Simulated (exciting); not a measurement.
# CdS (Greenockite): the S K edge from the Bethe–Salpeter equation

How far do the exchange and direct terms reshape the S K edge of CdS (Greenockite)?

Calculated with exciting sodium; X-ray absorption, core-level Bethe-Salpeter equation, exchange and statically screened direct term, Tamm-Dancoff, all-electron LAPW+lo PBE.

The database entry behind the starting cell differs from later determinations by our own check (about 0.35 % long), so it need not match the best structure at ambient conditions.

### Step 1. Starting point

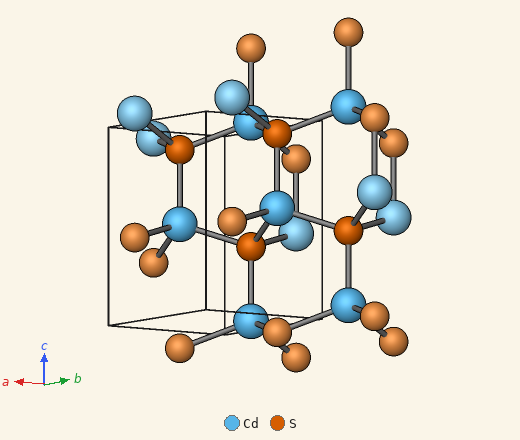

The starting structure, seen from a free direction (cadmium blue, sulfur orange). 1×2×1 cells are drawn. Some periodic images of atoms are drawn too.

Coordinates:

```xyz
4
Lattice="4.1500 0.0000 0.0000 -2.0750 3.5940 0.0000 0.0000 0.0000 6.7370" Properties=species:S:1:pos:R:3 pbc="T T T"
Cd    2.0750    1.1980    3.3685
Cd    0.0000    2.3960    0.0000
S     2.0750    1.1980    5.8949
S     0.0000    2.3960    2.5264
```

Differences between curves are given as r.m.s. difference over r.m.s. height.

### Step 2. Ground state

The species files are the program's own, with muffin-tin radii set in the input.

Contents of input.xml:

```
<input>
  <title>CdS</title>
  <structure speciespath="." autormt="false" epslat="1.0e-5">
    <crystal>
      <basevect>7.8423634158 0.0000000000 0.0000000000</basevect>
      <basevect>-3.9211817079 6.7916859437 0.0000000000</basevect>
      <basevect>0.0000000000 0.0000000000 12.7310848993</basevect>
    </crystal>
    <species speciesfile="Cd.xml" rmt="2.300">
      <atom coord="0.6666666667 0.3333333333 0.5000000000"/>
      <atom coord="0.3333333333 0.6666666667 0.0000000000"/>
    </species>
    <species speciesfile="S.xml" rmt="2.300">
      <atom coord="0.6666666667 0.3333333333 0.8750000000"/>
      <atom coord="0.3333333333 0.6666666667 0.3750000000"/>
    </species>
  </structure>
  <groundstate do="fromscratch" xctype="GGA_PBE" ngridk="4 4 2" rgkmax="7" gmaxvr="14" nempty="8" swidth="0.001" maxscl="100" epsengy="1e-5"/>
</input>
```

Run with:

```sh
$ OMP_NUM_THREADS=1 mpirun -n 4 exciting
```

Numbers of over 12 decimals in the logs are rounded to 6 here.

The program printed:

```text
EXCITING SODIUM started
********************************************************************************
* Ground-state run starting from atomic densities                              *
********************************************************************************
+ Starting initialization                                                      +
[... lattice and species ...]
 Spin treatment                             :    spin-unpolarised
 Number of Bravais lattice symmetries       :      24
[...]
valence-band maximum at    1      0.0000  0.0000  0.0000
     conduction-band minimum at    1      0.0000  0.0000  0.0000
+ Self-consistent loop stopped                                                 +
 STATE.OUT is written
********************************************************************************
* Groundstate module stopped                                                   *
********************************************************************************
 Total time spent (seconds)                 :        38.92
| EXCITING SODIUM stopped                                                      =
[key lines of the parts left out:]
Total energy                               :    -11990.49725369
Fermi energy                               :         0.11053863
```

Elapsed: 40 s, on 4 MPI ranks of Intel Xeon at 2.70GHz, shared host.

The mesh shows a gap of 1.16 eV. Core levels (Dirac, from the valence top):

| atom | level | energy (eV) |
| --- | --- | --- |
| S | 1s1/2 | -2398.5 |
| S | 2s1/2 | -204.5 |
| S | 2p1/2 | -150.2 |
| S | 2p3/2 | -148.9 |

### Step 3. A richer basis for the empty states

Each species file gets more local orbitals, built from u and its energy derivative at 0.15 Ha and u at 0.9 Ha.

input.xml is that of step 2.

Contents of SPECIES.xml, added lines:

```
<lo l="L">  <!-- L = 0, 1, 2 -->
  <wf matchingOrder="0" trialEnergy="0.1500" searchE="false"/>
  <wf matchingOrder="1" trialEnergy="0.1500" searchE="false"/>
  <wf matchingOrder="0" trialEnergy="0.9000" searchE="false"/>
</lo>
```

Run with:

```sh
$ OMP_NUM_THREADS=1 mpirun -n 4 exciting
```

The program printed:

```text
EXCITING SODIUM started
********************************************************************************
* Ground-state run starting from atomic densities                              *
********************************************************************************
+ Starting initialization                                                      +
[... lattice and species ...]
 Spin treatment                             :    spin-unpolarised
 Number of Bravais lattice symmetries       :      24
[...]
valence-band maximum at    1      0.0000  0.0000  0.0000
     conduction-band minimum at    1      0.0000  0.0000  0.0000
+ Self-consistent loop stopped                                                 +
 STATE.OUT is written
********************************************************************************
* Groundstate module stopped                                                   *
********************************************************************************
 Total time spent (seconds)                 :        46.49
| EXCITING SODIUM stopped                                                      =
[key lines of the parts left out:]
Total energy                               :    -11990.49850654
Fermi energy                               :         0.11102358
```

The job ended after 48 s (4 MPI ranks).

Against the first ground state the total energy moves by -9 meV an atom and the gap by -0.01 eV.

### Step 4. Screening, kernels and BSE for S atom 3

The absorber has 4 Cd at 2.53 Å (tetrahedral, site symmetry 3m).

input.xml, as its differences from that of step 3:

```diff
@@ -17,3 +17,20 @@
   </structure>
-  <groundstate do="fromscratch" xctype="GGA_PBE" ngridk="4 4 2" rgkmax="7" gmaxvr="14" nempty="8" swidth="0.001" maxscl="100" epsengy="1e-5"/>
+  <groundstate do="skip" xctype="GGA_PBE" ngridk="4 4 2" rgkmax="7" gmaxvr="14" nempty="8" swidth="0.001" maxscl="100" epsengy="1e-5"/>
+  <xs xstype="BSE" ngridk="4 4 2" ngridq="4 4 2" vkloff="0.097 0.273 0.493" rgkmax="7" nempty="39" gqmax="3" lmaxapwwf="5" lmaxemat="2" broad="0.01654" tevout="true">
+    <energywindow intv="87.739 89.356" points="439"/>
+    <screening screentype="full" nempty="65"/>
+    <BSE xas="true" xasspecies="2" xasatom="1" xasedge="K" bsetype="singlet" nstlxas="1 35"/>
+    <qpointset>
+      <qpoint>0 0 0</qpoint>
+    </qpointset>
+    <plan>
+      <doonly task="xsgeneigvec"/>
+      <doonly task="writepmatxs"/>
+      <doonly task="scrgeneigvec"/>
+      <doonly task="scrwritepmat"/>
+      <doonly task="screen"/>
+      <doonly task="scrcoulint"/>
+      <doonly task="exccoulint"/>
+    </plan>
+  </xs>
 </input>
```

Contents of input.xml for the last start (plan only):

```
  <plan>
    <doonly task="bse"/>
  </plan>
```

Run with:

```sh
$ OMP_NUM_THREADS=1 mpirun -n 4 exciting
$ OMP_NUM_THREADS=4 exciting
```

The program printed:

```text
| EXCITING SODIUM started for task xsgeneigvec ( 301)                          =
One-shot GS runs for BSE calculations
One-shot GS runs for k+qmt/2 grids
Info(xsgeneigvec): Generating eigenvectors for Q-point      1
Info(xsgeneigvec): Generation of eigenvectors finished
| EXCITING SODIUM started for task writepmatxs ( 320)                          =
Info(writepmatxs): Momentum matrix elements finished
| EXCITING SODIUM started for task scrgeneigvec ( 401)                         =
One-shot GS runs for BSE calculations
One-shot GS runs for k+qmt/2 grids
[...]
Info(setup_bse_block): Setting up RR part of hamiltonian
Info(setup_bse_block): Singlet spin state
Info(bse): Diagonalizing RR Hamiltonian (TDA)
Info(bse): Invoking Lapack routine ZHEEVR
      2240 eigen solutions found in the interval:
         i1=       1 i2=    2240
Info(bse): Writing excition energies and oscillator strengths to text file.
Info(makespectrum_dist): Making spectrum using formula for coupling with time reversed AR basis.
Info(makespectrum_dist): Using formalism for vanishing momentum transfer.
Info(writederived): Writing quantities derived from the macroscopic dielectric function.
Info(bselauncher): Spectrum finished for iqmt=  1
Info(bselauncher): All done for BSE type singlet
```

Run time: 19 min. Hardware: 4 MPI ranks.

Wall time by task: xsgeneigvec 7.9 s, writepmatxs 12 s, scrgeneigvec 6 s, scrwritepmat 7.6 s, screen 2.7 min, scrcoulint 5.2 min, exccoulint 10 min, bse 19 s.

The S K spectrum of S atom 3 (energy from the Kohn–Sham onset, core level to the lowest empty state found on the meshes used, 2399.51 eV; the ground-state mesh sets it, and the shifted mesh has its lowest transition 1.12 eV above it; Im ε scaled to the maximum of the singlet run; cut below the end of the band set):

| E (eV) | isotropic | ε ⊥ c | ε ∥ c |
| --- | --- | --- | --- |
| -3.0 | 0.02 | 0.02 | 0.02 |
| -2.0 | 0.04 | 0.04 | 0.04 |
| -1.0 | 0.07 | 0.07 | 0.07 |
| 0.0 | 0.18 | 0.17 | 0.21 |
| 1.0 | 0.80 | 0.83 | 0.75 |
| 2.0 | 0.82 | 0.80 | 0.84 |
| 3.0 | 0.67 | 0.67 | 0.68 |
| 4.0 | 0.59 | 0.59 | 0.59 |
| 5.0 | 0.51 | 0.50 | 0.53 |
| 6.0 | 0.43 | 0.42 | 0.44 |
| 7.0 | 0.26 | 0.28 | 0.20 |
| 8.0 | 0.26 | 0.28 | 0.22 |
| 9.0 | 0.18 | 0.17 | 0.22 |
| 10.0 | 0.20 | 0.16 | 0.28 |
| 11.0 | 0.22 | 0.22 | 0.23 |
| 12.0 | 0.31 | 0.32 | 0.30 |
| 13.0 | 0.36 | 0.38 | 0.31 |
| 14.0 | 0.27 | 0.27 | 0.27 |
| 15.0 | 0.21 | 0.22 | 0.21 |
| 16.0 | 0.20 | 0.21 | 0.19 |
| 17.0 | 0.18 | 0.16 | 0.22 |
| 18.0 | 0.16 | 0.15 | 0.18 |
| 19.0 | 0.14 | 0.15 | 0.13 |
| 20.0 | 0.13 | 0.15 | 0.11 |

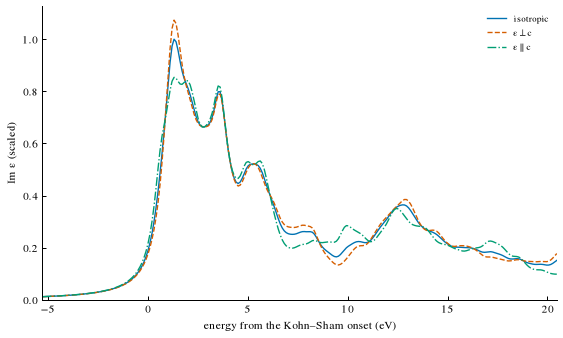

The S K edge of S atom 3.

Maxima (height): 1.3 eV (1.00), 3.6 eV (0.80), 5.2 eV (0.52) and 12.7 eV (0.36).

The Hamiltonian has 2240 rows. The lowest groups of eigenvalues and the brightest ones, on the scale above (the program counts from the shifted mesh's onset, 1.12 eV higher). Core spinors bring spin-forbidden partners, so dark means forbidden by spin or by symmetry, and the shifted mesh splits states that symmetry would keep together:

| energy (eV) | states within 10 meV | relative strength |
| --- | --- | --- |
| 0.381 | 2 | 0.049 |
| 0.677 | 2 | 0.47 |
| 0.926 | 2 | 0.43 |
| 1.171 | 2 | 0.53 |
| 1.211 | 2 | 0.78 |
| 1.283 | 2 | 1.00 |
| 3.569 | 2 | 0.77 |
| 3.627 | 2 | 0.46 |
| 3.645 | 2 | 0.55 |

### Step 5. Independent particles

input.xml, as its differences from that of step 4:

```diff
@@ -21,3 +21,3 @@
     <screening screentype="full" nempty="65"/>
-    <BSE xas="true" xasspecies="2" xasatom="1" xasedge="K" bsetype="singlet" nstlxas="1 35"/>
+    <BSE xas="true" xasspecies="2" xasatom="1" xasedge="K" bsetype="IP" nstlxas="1 35"/>
     <qpointset>
@@ -26,9 +26,3 @@
     <plan>
-      <doonly task="xsgeneigvec"/>
-      <doonly task="writepmatxs"/>
-      <doonly task="scrgeneigvec"/>
-      <doonly task="scrwritepmat"/>
-      <doonly task="screen"/>
-      <doonly task="scrcoulint"/>
-      <doonly task="exccoulint"/>
+      <doonly task="bse"/>
     </plan>
```

Run with:

```sh
$ OMP_NUM_THREADS=4 exciting
```

The program printed:

```text
| EXCITING SODIUM started for task bse ( 445)                                  =
Info(bselauncher): Init time:    0.981188
Info(bselauncher): Setting up and diagonalizing BSE Hamiltonian.
Info(bselauncher): Using momentum transfer vectors from list :   1 to  1
Info(bselauncher): Distributing qmt-points over   1 processes.
Info(bselauncher): BSE type: IP
Info(bselauncher): Momentum transfer list index: iqmt=  1
Info(bselauncher): Momentum transfer: vqmtl=   0.000   0.000   0.000
Info(bse): Inspecting occupations...
Info(setranges_modxs): Number of non-reduced k-points:       32
[...]
highest unoccupied state:  59
  Opening gap with a scissor of:      0.000/H      0.000/eV
Info(select_transitions): Number of participating transitions:    2240
Info(bse): Selecting transitions...
Info(bse):bsegap (eV):  2400.632211
Info(bse): IP requested, nothing much to do
Info(bse): Writing excition energies and oscillator strengths to text file.
Info(makespectrum_dist): Making spectrum using formula for coupling with time reversed AR basis.
Info(makespectrum_dist): Using formalism for vanishing momentum transfer.
Info(writederived): Writing quantities derived from the macroscopic dielectric function.
Info(bselauncher): Spectrum finished for iqmt=  1
Info(bselauncher): All done for BSE type IP
```

Elapsed: 3 s, on 4 threads.

Maxima (height): 4.4 eV (0.65), 6.6 eV (0.63), 10.9 eV (0.24) and 13.9 eV (0.41). The spectrum differs from the singlet run by 59 % r.m.s. Moving the earlier curve by +2.7 eV leaves 33 %. The highest maximum lies at 4.4 eV (0.65), against 1.3 eV (1.00).

### Step 6. Exchange alone

input.xml, as its differences from that of step 5:

```diff
@@ -21,3 +21,3 @@
     <screening screentype="full" nempty="65"/>
-    <BSE xas="true" xasspecies="2" xasatom="1" xasedge="K" bsetype="IP" nstlxas="1 35"/>
+    <BSE xas="true" xasspecies="2" xasatom="1" xasedge="K" bsetype="RPA" nstlxas="1 35"/>
     <qpointset>
```

Run with:

```sh
$ OMP_NUM_THREADS=4 exciting
```

The program printed:

```text
| EXCITING SODIUM started for task bse ( 445)                                  =
Info(bselauncher): Init time:    0.708777
Info(bselauncher): Setting up and diagonalizing BSE Hamiltonian.
Info(bselauncher): Using momentum transfer vectors from list :   1 to  1
Info(bselauncher): Distributing qmt-points over   1 processes.
Info(bselauncher): BSE type: RPA
Info(bselauncher): Momentum transfer list index: iqmt=  1
Info(bselauncher): Momentum transfer: vqmtl=   0.000   0.000   0.000
Info(bse): Inspecting occupations...
Info(setranges_modxs): Number of non-reduced k-points:       32
[...]
Info(setup_bse_block): Setting up RR part of hamiltonian
Info(setup_bse_block): Using RPA approximation
Info(bse): Diagonalizing RR Hamiltonian (TDA)
Info(bse): Invoking Lapack routine ZHEEVR
      2240 eigen solutions found in the interval:
         i1=       1 i2=    2240
Info(bse): Writing excition energies and oscillator strengths to text file.
Info(makespectrum_dist): Making spectrum using formula for coupling with time reversed AR basis.
Info(makespectrum_dist): Using formalism for vanishing momentum transfer.
Info(writederived): Writing quantities derived from the macroscopic dielectric function.
Info(bselauncher): Spectrum finished for iqmt=  1
Info(bselauncher): All done for BSE type RPA
```

Elapsed: 20 s, on 4 threads.

Maxima (height): 4.4 eV (0.65), 6.6 eV (0.63), 10.9 eV (0.24) and 13.9 eV (0.41). The spectrum is that of the independent-particle run within 1 %.

### Step 7. Broadening

Changed against the first singlet run: half width (eV) from 0.45 to 1.35.

input.xml, as its differences from that of step 6:

```diff
@@ -18,6 +18,6 @@
   <groundstate do="skip" xctype="GGA_PBE" ngridk="4 4 2" rgkmax="7" gmaxvr="14" nempty="8" swidth="0.001" maxscl="100" epsengy="1e-5"/>
-  <xs xstype="BSE" ngridk="4 4 2" ngridq="4 4 2" vkloff="0.097 0.273 0.493" rgkmax="7" nempty="39" gqmax="3" lmaxapwwf="5" lmaxemat="2" broad="0.01654" tevout="true">
+  <xs xstype="BSE" ngridk="4 4 2" ngridq="4 4 2" vkloff="0.097 0.273 0.493" rgkmax="7" nempty="39" gqmax="3" lmaxapwwf="5" lmaxemat="2" broad="0.04961" tevout="true">
     <energywindow intv="87.739 89.356" points="439"/>
     <screening screentype="full" nempty="65"/>
-    <BSE xas="true" xasspecies="2" xasatom="1" xasedge="K" bsetype="RPA" nstlxas="1 35"/>
+    <BSE xas="true" xasspecies="2" xasatom="1" xasedge="K" bsetype="singlet" nstlxas="1 35"/>
     <qpointset>
```

Run with:

```sh
$ OMP_NUM_THREADS=4 exciting
```

The program printed:

```text
| EXCITING SODIUM started for task bse ( 445)                                  =
Info(bselauncher): Init time:    0.847101
Info(bselauncher): Setting up and diagonalizing BSE Hamiltonian.
Info(bselauncher): Using momentum transfer vectors from list :   1 to  1
Info(bselauncher): Distributing qmt-points over   1 processes.
Info(bselauncher): BSE type: singlet
Info(bselauncher): Momentum transfer list index: iqmt=  1
Info(bselauncher): Momentum transfer: vqmtl=   0.000   0.000   0.000
Info(bse): Inspecting occupations...
[...]
Info(setup_bse_block): Setting up RR part of hamiltonian
Info(setup_bse_block): Singlet spin state
Info(bse): Diagonalizing RR Hamiltonian (TDA)
Info(bse): Invoking Lapack routine ZHEEVR
      2240 eigen solutions found in the interval:
         i1=       1 i2=    2240
Info(bse): Writing excition energies and oscillator strengths to text file.
Info(makespectrum_dist): Making spectrum using formula for coupling with time reversed AR basis.
Info(makespectrum_dist): Using formalism for vanishing momentum transfer.
Info(writederived): Writing quantities derived from the macroscopic dielectric function.
Info(bselauncher): Spectrum finished for iqmt=  1
Info(bselauncher): All done for BSE type singlet
```

Elapsed: 20 s, on 4 threads.

The spectrum differs from the singlet run by 25 % r.m.s. The highest maximum lies at 1.9 eV (0.61), against 1.3 eV (1.00). Only the width of each line changes; the area stays. A table step wider than the lines misses their tops.

| E (eV) | first run | this run |
| --- | --- | --- |
| -9.0 | 0.01 | 0.02 |
| -8.0 | 0.01 | 0.02 |
| -7.0 | 0.01 | 0.02 |
| -6.0 | 0.01 | 0.03 |
| -5.0 | 0.01 | 0.04 |
| -4.0 | 0.02 | 0.05 |
| -3.0 | 0.02 | 0.07 |
| -2.0 | 0.04 | 0.10 |
| -1.0 | 0.07 | 0.16 |
| 0.0 | 0.18 | 0.30 |
| 1.0 | 0.80 | 0.52 |
| 2.0 | 0.82 | 0.61 |
| 3.0 | 0.67 | 0.58 |
| 4.0 | 0.59 | 0.53 |
| 5.0 | 0.51 | 0.45 |
| 6.0 | 0.43 | 0.39 |
| 7.0 | 0.26 | 0.31 |
| 8.0 | 0.26 | 0.26 |
| 9.0 | 0.18 | 0.23 |
| 10.0 | 0.20 | 0.23 |
| 11.0 | 0.22 | 0.24 |
| 12.0 | 0.31 | 0.27 |
| 13.0 | 0.36 | 0.28 |
| 14.0 | 0.27 | 0.25 |
| 15.0 | 0.21 | 0.22 |
| 16.0 | 0.20 | 0.20 |
| 17.0 | 0.18 | 0.18 |
| 18.0 | 0.16 | 0.17 |
| 19.0 | 0.14 | 0.15 |
| 20.0 | 0.13 | 0.15 |

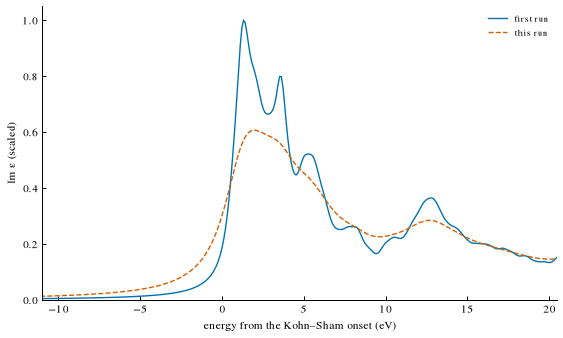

This run beside the first singlet run.

(Part 1 of 2 ends here.)

[Banner, clock and machine lines of the logs are left out without a mark of their own.]

[Logs are printed without paths, hosts, clocks, repeated set-up lines and the standing remarks that a program may print on its own settings, such as how far it seeks lower states.]

[Hosts, paths, dates, database ids (printed as entryN), source tags and the programs' standing remarks are cut or masked in the printed files.]
